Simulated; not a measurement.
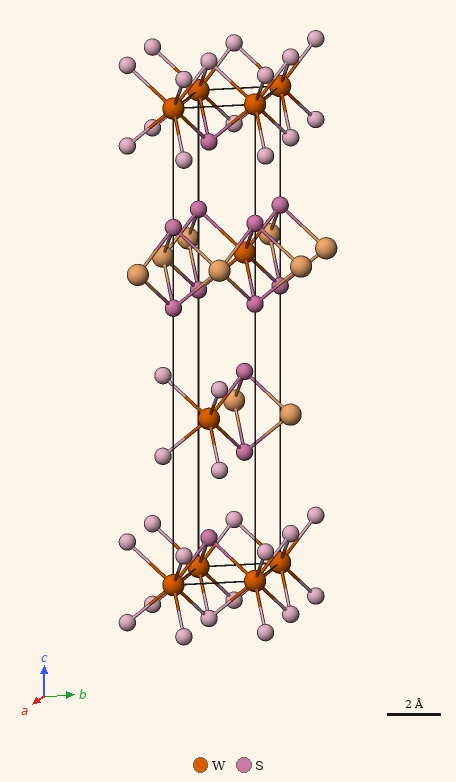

The structure (ball-and-stick view of the cell 3 times as large as that of the calculation, set on its symmetry axes, seen slightly off an axis; neighbours outside the cell are drawn fainter). Near neighbours in the crystal (not all of them lie inside the picture): W has 6 S at 2.39 to 2.42 Å; S has 3 W at 2.39 to 2.42 Å.

# Single-point calculation of WS2

- system: WS2 (3 atoms in the cell)
- method: DFT LDA, scalar-relativistic, plane waves, PAW, no spin polarisation

The structure derives from an entry of the Crystallography Open Database. Figures and captions count atoms from 1; the log counts them from 0 in places.

## Input
```yaml
crystal:
  lattice:
    - [1.579, 0.9116360751, 6.1633333333]
    - [-1.579, 0.9116360751, 6.1633333333]
    - [0.0, -1.8232721501, 6.1633333333]
  atoms:
    - { symbol: W, position: [0.0, 0.0, 0.0] }
    - { symbol: S, position: [0.2497, 0.2497, 0.2497] }
    - { symbol: S, position: [0.419, 0.419, 0.419] }
basis:
  ecutwfc: 420
kpoints:
  mp_grid: { grid: [6, 6, 6] }
hamiltonian:
  xc: lda
scf:
  occupations: { method: gaussian, width: 0.1 }
output:
  forces: true
  stress: true
  eigenvalues: true
```

Run on 2 threads of Intel Xeon @ 2.50GHz (Skylake/Cascade Lake), 189 GiB of memory available, shared host.

Launched with:
```bash
dft run input.yaml --threads 2 --pin off --max-ram 5120MiB --backend cpu --events-out ev --progress --plain --runs-dir out
```

## Log
```
basis.fft_grid_basis auto: the FFT boxes are laid along the combinations [[1, 0, -1], [0, 1, -1], [0, 0, 1]] of the cell's own vectors, 3.158, 3.158 and 6.427 Å long. The dense box has 24×24×45 points. Along the cell's own vectors, as sized, it would have 45×45×45, 3.52 times as many. Of the 6 symmetry operations that the crystal satisfies within crystal.symmetry.tolerance (time reversal apart; of a slab, those that keep its plane) the dense box along the cell's own vectors carries 6, and the one as laid loses 4 of those. basis.fft_grid_basis: typed keeps the cell's own vectors: state it where this run's energies or levels are differenced outside the engine with another run's, or held beside a run that keeps those vectors.
Engine: dft, x86_64-unknown-linux-gnu
Pseudopotentials: kind: paw
Pseudopotential: W, paw, valence charge 14, recommended cutoff 420 eV (normal), W.paw
Pseudopotential: S, paw, valence charge 6, recommended cutoff 420 eV (normal), S.paw
Functional definition: SPW92
  exchange = slater_x
  correlation = pw_c
Crystal: 3 atoms, lattice volume = 53.232 Å³
Basis set: ecut = 420 eV, 1011 PW (Γ), FFT grids on a1−a3, a2−a3, a3
Bands: 17, of which v1, the nominal top of the filled ones, is band 13 counted from 1 (12 counted from 0)
Symmetry: 6 space group operations
Space group: R3m (ITA 160), of the structure as read, at distance tolerance 3.8e-5 Å
k-points: 32 of 216 (time reversal used)
Non-local potential: W, projectors of the file, l = 0: 3, l = 1: 2, l = 2: 2, l = 3: 1
Non-local potential: S, projectors of the file, l = 0: 2, l = 1: 2, l = 2: 2
PAW form: soft (Blöchl's): semilocal exchange-correlation on the pseudo side does not see the compensation charge
PAW frozen core: W, regenerated for the run's functional, and the local potential with it (the file was generated under x = pbe(κ = 0.804, μ = 0.2195149727645171), c = pbe(β = 0.06672455060314922))
PAW frozen core: S, regenerated for the run's functional, and the local potential with it (the file was generated under x = pbe(κ = 0.804, μ = 0.2195149727645171), c = pbe(β = 0.06672455060314922))
PAW one-centre angular grid: W, 590 points (default); XC on 64 Gauss nodes
PAW one-centre angular grid: S, 110 points (default); XC on 64 Gauss nodes
Initial density: superposition of atomic densities (neutral atoms: chi_scale 0, normalization atom), corrected by the library's trained network
Initial wavefunctions: pseudopotential atomic-orbital guess
Functional: x = slater, c = lda
SCF iter   1: F=—  HF=-11871.677461 eV  |F-HF|=—  |Δ(HF+E_count)|=         —  Δρ=1.00e-2  dr2=8.58e-2  ethr=1.77e-3  ⟨swp⟩=5.6  Hψ=3033  notcnv=0
preconditioner: auto → none  [insulator: Δε(μ)=0.948 eV  Ē_g=8.716 eV  σ=0.100 eV  W_gap=1.00  n_scr=16 (ndim 8)  ℏωp=21.6 eV  f_vac=0.015  D(μ)=0.00/eV (n_scr^D=0)  ε∞_Penn≈7.1]
SCF iter   2: F=—  HF=-11871.704981 eV  |F-HF|=—  |Δ(HF+E_count)|=   2.75e-2  Δρ=1.18e-2  dr2=2.56e-1  ethr=3.30e-4  ⟨swp⟩=3.6  Hψ=1288  notcnv=0  recentre
SCF iter   3: F=—  HF=-11871.664666 eV  |F-HF|=—  |Δ(HF+E_count)|=   4.03e-2  Δρ=4.45e-3  dr2=8.14e-3  ethr=3.30e-4  ⟨swp⟩=2.2  Hψ=899  notcnv=0
SCF iter   4: F=—  HF=-11871.663969 eV  |F-HF|=—  |Δ(HF+E_count)|=   6.97e-4  Δρ=9.78e-4  dr2=2.15e-4  ethr=3.13e-5  ⟨swp⟩=1.8  Hψ=732  notcnv=0
SCF iter   5: F=—  HF=-11871.663993 eV  |F-HF|=—  |Δ(HF+E_count)|=   2.39e-5  Δρ=1.76e-4  dr2=3.28e-5  ethr=8.28e-7  ⟨swp⟩=2.0  Hψ=781  notcnv=0
SCF iter   6: F=—  HF=-11871.663989 eV  |F-HF|=—  |Δ(HF+E_count)|=   4.27e-6  Δρ=1.08e-4  dr2=2.70e-6  ethr=1.26e-7  ⟨swp⟩=2.0  Hψ=746  notcnv=0
SCF iter   7: F=—  HF=-11871.663989 eV  |F-HF|=—  |Δ(HF+E_count)|=   9.44e-8  Δρ=2.34e-5  dr2=1.97e-7  ethr=1.04e-8  ⟨swp⟩=2.1  Hψ=820  notcnv=0
SCF iter   8: F=-11871.663989 eV  HF=-11871.663989 eV  |F-HF|=1.61e-8  |Δ(HF+E_count)|=   1.85e-8  Δρ=7.12e-6  dr2=2.60e-8  ethr=3.85e-10  ⟨swp⟩=5.2  Hψ=2056  notcnv=0
SCF 1 converged in 8 iterations: F = -11871.663989 eV  dr2 = 2.60e-8
  greatest PAW one-centre occupation: 1.000 electrons in one spin orbital (limit 2), on the W atom at site 0 (counted from 0), in its partial waves of l = 0
SCF converged after 8 iterations
Free energy (F): -11871.663989 eV
Harris-Foulkes:  -11871.663989 eV  (|F-HF|=1.61e-8)
Internal energy: -11871.663989 eV  (E = F + TS)
E sigma→0 (E₀):  -11871.663989 eV
Fermi energy:    11.952306 eV
--- Per-component energies (eV) ---
  E_band       = -192.913275
  E_kinetic    = 668.016603
  E_local      = -1766.551155  (includes V_loc(G=0)·N_el)
  E_nonlocal   = 65.207506
  E_hartree    = 699.053398
  E_xc         = -458.961523
  E_vxc        = -416.219460  (∫ρ·V_xc dr)
  E_paw        = -9447.338839  (= ΣΔE_a)
  E_vpaw       = -141.470868  (= ΣTr[D̂ρ^β])
  E_aug_tail   = -0.000068  (compensation charges beyond the density's cutoff)
  E_ewald      = -1631.679458
  E_core_change = 0.589548  (= ΣΔE_core)
  E_smearing   = -0.000000  (= −TS)
  E_closure    = 0.000000  (closes the sum)
  Σ components = -11871.663989   (vs F -11871.663989, Δ=0.00e0)
--- Forces (eV/Å), atoms counted from 1 ---
  atom   1  W      0.00000000     0.00000000     0.58306667
  atom   2  S      0.00000000    -0.00000000    -0.02435261
  atom   3  S     -0.00000000    -0.00000000    -0.55870435
  max |Σ_I F_I| component: 9.70e-6 eV/Å
--- Stress (GPa, compression-positive) ---
       -3.815622       0.000000      -0.000000
        0.000000      -3.815622       0.000000
        0.000000       0.000000      -3.313692
  P = ⅓ Tr σ = -3.6483 GPa (-36.483 kbar)
--- Band table (eV; the first three rows and the last of 32) ---
  k-point 0: bands = ["-63.0688", "-27.3685", "-27.1766", "-27.1766", "-4.1294", "-2.1118", "3.8137", "7.9389", "7.9389", "9.1911", "9.1911", "9.9457", "10.2419", "13.6528", "13.6528", "14.0164", "14.0164"]
  k-point 1: bands = ["-63.0641", "-27.3516", "-27.2699", "-27.1983", "-3.6647", "-1.9804", "4.3647", "6.9440", "7.9469", "8.3602", "8.5954", "9.9409", "10.2607", "12.9594", "13.6504", "13.8271", "14.3872"]
  k-point 2: bands = ["-63.0546", "-27.4523", "-27.3175", "-27.2414", "-2.5595", "-1.6741", "4.7781", "5.9939", "6.4597", "7.6697", "9.1781", "9.3058", "9.5590", "13.1200", "13.4783", "14.7518", "15.1446"]
  k-point 31: bands = ["-63.0688", "-27.3686", "-27.1766", "-27.1766", "-3.9004", "-2.5539", "4.8798", "7.5991", "7.9234", "7.9234", "9.2233", "9.2233", "11.4896", "13.7691", "13.7691", "13.8549", "13.8549"]
```

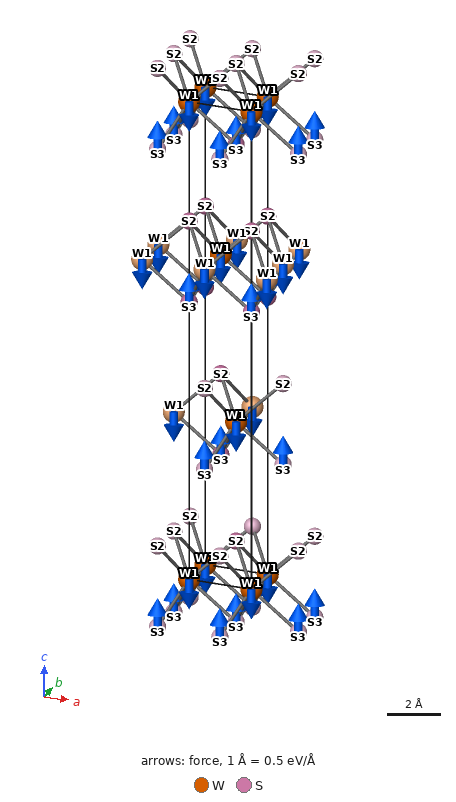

Forces on the atoms as blue arrows (ball-and-stick view of the cell 3 times as large as that of the calculation, set on its symmetry axes, seen slightly off an axis; neighbours outside the cell are drawn fainter; atoms are numbered from 1 in the order of the input); the smallest are left out. The largest act on W1 (0.58 eV/Å); S3 (0.56 eV/Å). The geometry is not a stationary point of this energy.

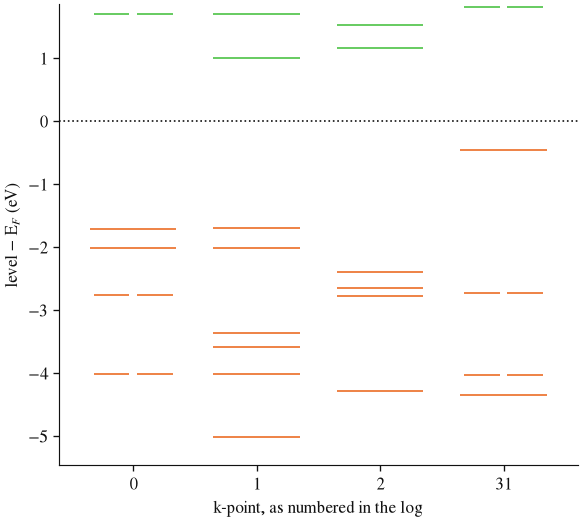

Kohn–Sham levels near the Fermi level (dotted) at the few k-points that the log prints; levels within 0.02 eV of each other stand side by side. Among these points the highest filled and lowest empty levels are 1.47 eV apart; the gap on the full mesh, 0.94 eV, has an edge at a point that isn't printed.

## Summary

```csv
quantity,value
outcome,converged
space group (tolerance 0.01 Å),R3m (160)
electrons treated,26
free energy,−11871.6640 eV
Fermi energy,11.952 eV
gap on the k-point mesh,0.94 eV
pressure,−3.65 GPa
largest force (length of the vector),0.583 eV/Å
wall time,4.2 s (CPU time 5.5 s)
peak memory,0.35 GiB
```

## Remarks

Spin–orbit coupling is left out, which matters for W.
